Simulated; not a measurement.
AlH$_{4}$S (charge +1): single-point calculation

System: AlH$_{4}$S, charge +1.
Method: RKS wB97M-V/def2-TZVPP.

The geometry comes from this level: PBE0-D4/def2-TZVP.

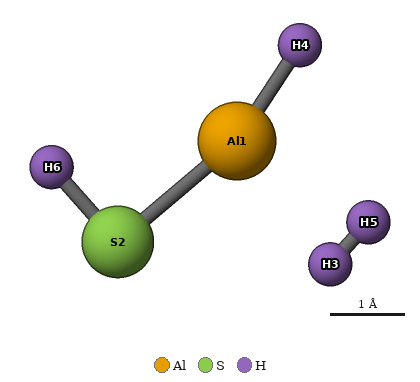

*The input geometry (ball-and-stick view, seen on its broad side; atoms are numbered from 1 in the order of the input). Sticks mark near contacts.*

Bond lengths as drawn: Al–H 1.55 Å, Al–S 2.11 Å, H–H 0.77 Å and H–S 1.35 Å.

### Results in brief

```json
{"quantity": "outcome", "value": "converged"}
{"quantity": "total energy", "value": "−17488.8776 eV"}
{"quantity": "SCF solution under orbital rotations", "value": "stable"}
{"quantity": "hardware", "value": "2 threads of Arm Neoverse V1, 95 GiB of memory available, shared host"}
{"quantity": "wall time", "value": "5.5 s (CPU time 10 s)"}
{"quantity": "peak memory", "value": "0.28 GiB"}
```

### Input
```yaml
crystal:
  periodic: [false, false, false]
  atoms:
    - {symbol: Al, position_ang: [0.607367, -0.758264, 0.416042]}
    - {symbol: S, position_ang: [-0.416378, 0.991141, -0.184624]}
    - {symbol: H, position_ang: [-0.768771, -1.823591, -0.749412]}
    - {symbol: H, position_ang: [1.605709, -1.745361, 1.076957]}
    - {symbol: H, position_ang: [-0.341320, -2.398294, -0.472077]}
    - {symbol: H, position_ang: [0.428256, 1.767125, 0.532660]}
basis:
  gaussian: {orbitals: def2-TZVPP}
total_charge: 1
hamiltonian: {xc: {name: wB97M-V}}
```

Command:
```bash
dft run in.yaml --threads 2 --pin off --events-out ev --progress --plain --max-ram 4352MiB
```

### What the program printed
```
Functional definition: wB97M-V
  name "wB97M-V"
  cite "Mardirossian & Head-Gordon, J. Chem. Phys. 144, 214110 (2016) doi:10.1063/1.4952647"
  cite "Becke, J. Chem. Phys. 107, 8554 (1997) doi:10.1063/1.475007"
  cite "Vydrov & Van Voorhis, J. Chem. Phys. 133, 244103 (2010) doi:10.1063/1.3521275"
  # Of w^i u^j: cxij and so on, Table III.
  parameter omega = 0.3/bohr
  parameter cx = 0.15
  parameter cx01 = 1.007
  parameter cx10 = 0.259
  parameter css00 = 0.443
  parameter css04 = -1.437
  parameter css10 = -4.535
  parameter css20 = -3.390
  parameter css43 = 4.278
  parameter cos00 = 1.000
  parameter cos10 = 1.358
  parameter cos20 = 2.924
  parameter cos21 = -8.812
  parameter cos60 = -1.390
  parameter cos61 = 9.142
  parameter b = 6.0
  parameter c = 0.01
  gx(w, u) = 1 - cx + cx01*u + cx10*w
  gss(w, u) = css00 + css04*u^4 + css10*w + css20*w^2 + css43*w^4*u^3
  gos(w, u) = cos00 + cos10*w + (cos20 + cos21*u)*w^2 + (cos60 + cos61*u)*w^6
  exchange = spin_sum(e_x_unif_sr(omega)*gx(b97_w, b97_u_x)) + cx*exact_x_sr(omega) + exact_x_lr(omega)
  correlation = spin_sum(e_c_pw_mod_same_spin*gss(b97_w, b97_u_same))
      + integral(e_c_pw_mod_opposite_spin*gos(b97_w_opposite, b97_u_opposite)) + vv10(b, c)
799 factors; their error is unknown
192 factors; integrals over basis functions are off by at most 1.1e-5 eV
mean field evaluation 1: about -17486.3764 eV, gradient 2.9e1 eV
mean field evaluation 2: about -17487.6482 eV, gradient 2.4e1 eV
mean field evaluation 4: about -17488.8667 eV, gradient 5.8e-1 eV
mean field evaluation 8: about -17488.8775 eV, gradient 2.2e-1 eV
mean field evaluation 16: about -17488.8776 eV, gradient 2.8e-5 eV
mean field -17488.87758436 eV, -642.7043968382 hartree, gradient 2.8e-5 eV, S^2 0.000000; 0 other end points of the search recorded, 0 dependent functions left out
reference -17488.87763091 eV, -642.7043985490 hartree; 16, 16 occupied and 124, 124 virtual orbitals, 799 factors
Total energy: -17488.87763091 eV, -642.7043985490 hartree
```
